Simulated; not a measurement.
# SrCo2P2: the cost of one run

Computed with an electronic-structure code (DFT PBE, scalar-relativistic, plane waves, PAW, unless a step's input says otherwise).

## 1. The structure to begin with

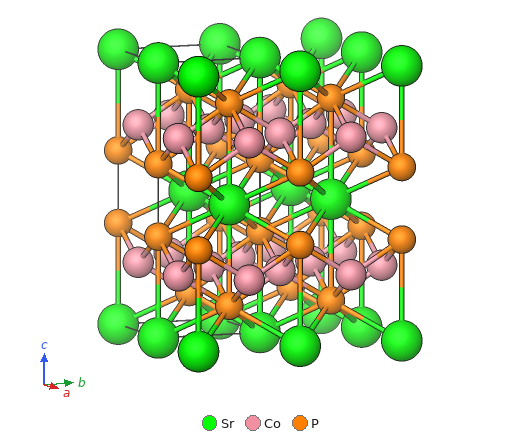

Start, viewed slightly off an axis; strontium green, cobalt pink, phosphorus orange. 2×2×1 cells are drawn. Atoms on the faces are drawn again on the opposite ones. The cell drawn here is the conventional one.

Coordinates:

```cif
data_structure
_symmetry_space_group_name_H-M 'I4/mmm'
_symmetry_Int_Tables_number 139
_cell_length_a 3.8180
_cell_length_b 3.8180
_cell_length_c 9.6900
_cell_angle_alpha 90.000
_cell_angle_beta 90.000
_cell_angle_gamma 90.000
_cell_volume 141.25
loop_
_atom_site_label
_atom_site_type_symbol
_atom_site_symmetry_multiplicity
_atom_site_Wyckoff_symbol
_atom_site_fract_x
_atom_site_fract_y
_atom_site_fract_z
_atom_site_occupancy
Sr1 Sr 2 a 0.00000 0.00000 0.00000 1
Co1 Co 4 d 0.00000 0.50000 0.25000 1
P1 P 4 e 0.00000 0.00000 0.36800 1
```

The structure rests on an entry of the Crystallography Open Database; cell or positions may have been set otherwise for this series.

## 2. Relaxing cell and atoms: SrCo2P2, no spin, 12.8 GPa

File input.yaml:

```yaml
crystal:
  lattice:
    - [-1.909, 1.909, 4.845]
    - [1.909, -1.909, 4.845]
    - [1.909, 1.909, -4.845]
  atoms:
    - { symbol: Sr, position: [0.0, 0.0, 0.0] }
    - { symbol: Co, position: [0.75, 0.25, 0.5] }
    - { symbol: Co, position: [0.25, 0.75, 0.5] }
    - { symbol: P, position: [0.368, 0.368, 0.0] }
    - { symbol: P, position: [0.632, 0.632, 0.0] }
scf:
  occupations: { method: gaussian, width: 0.05 }
output:
  forces: true
  stress: true
  write_density: true
  write_potential: true
  elf: true
  volumetric_format: npy
hamiltonian:
  xc: pbe
relax:
  f_tol: 0.01
  cell: { stress_tol: 0.05, p_target: 12.8 }
kpoints:
  mp_grid: { grid: [12, 12, 12] }
```

Command:

```console
> dft run input.yaml --threads 8 --pin off --max-ram 16384MiB --backend cpu --events-out ev --progress --plain --runs-dir out
```

**Question.** How long does this run take on 8 threads of Arm Neoverse V1, shared host, and how much memory does it need?

About 58 s, with a peak of 0.74 GiB.
